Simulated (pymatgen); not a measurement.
# X-ray and neutron powder patterns of Rb₃Sb

Rb₃Sb, cubic, space group Fm3̄m (No. 225), a = 8.863 Å (computed by DFT). The two patterns below are simulations from the same structure, for Cu Kα₁ radiation (1.5406 Å) and neutrons of 1.909 Å (without magnetic scattering). The axis Q = 4π sin θ/λ doesn’t depend on the wavelength, so lines of the same planes stand at the same place.

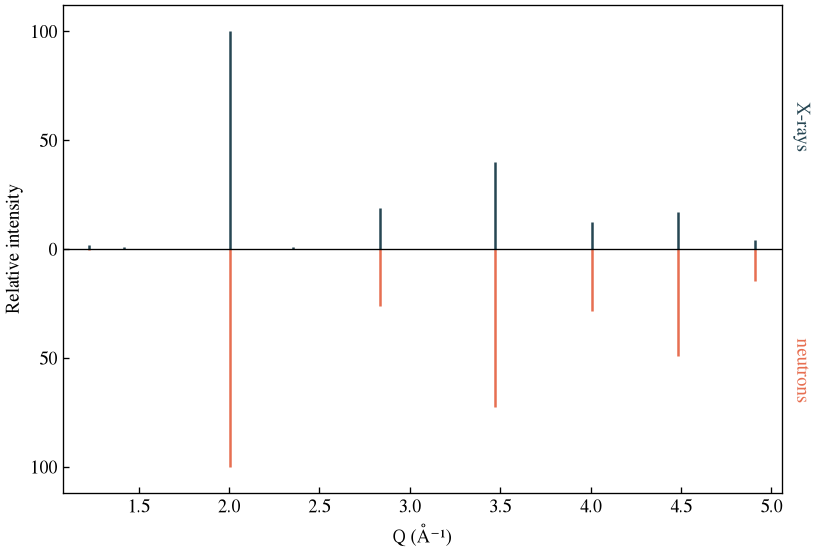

(220), at d = 3.134 Å, is the strongest line with both in the range shown. (422) goes from 40 % with X-rays to 73 % with neutrons. X-rays scatter from electrons, so Sb with 51 of them outweighs Rb with 37, and the atoms' scattering falls off towards high Q. Neutrons scatter from nuclei, without such a fall-off, and with scattering lengths that have nothing to do with the number of electrons: 5.6 fm for Sb and 7.1 fm for Rb. The X-ray pattern was computed with the atoms at rest, the neutron pattern with a B factor of 0.3 Å². Both patterns are scaled to their strongest line in the range shown; lines under about 0.5 % are missing. The run says nothing on whether this crystal structure is the stable one.

Measured cost of the runs behind these results (pymatgen, Rb3Sb), all on 1 thread of Arm Neoverse V2, shared host:

| run | wall time |
| --- | --- |
| X-ray powder pattern | 1.2 s |
| neutron powder pattern | 1.2 s |
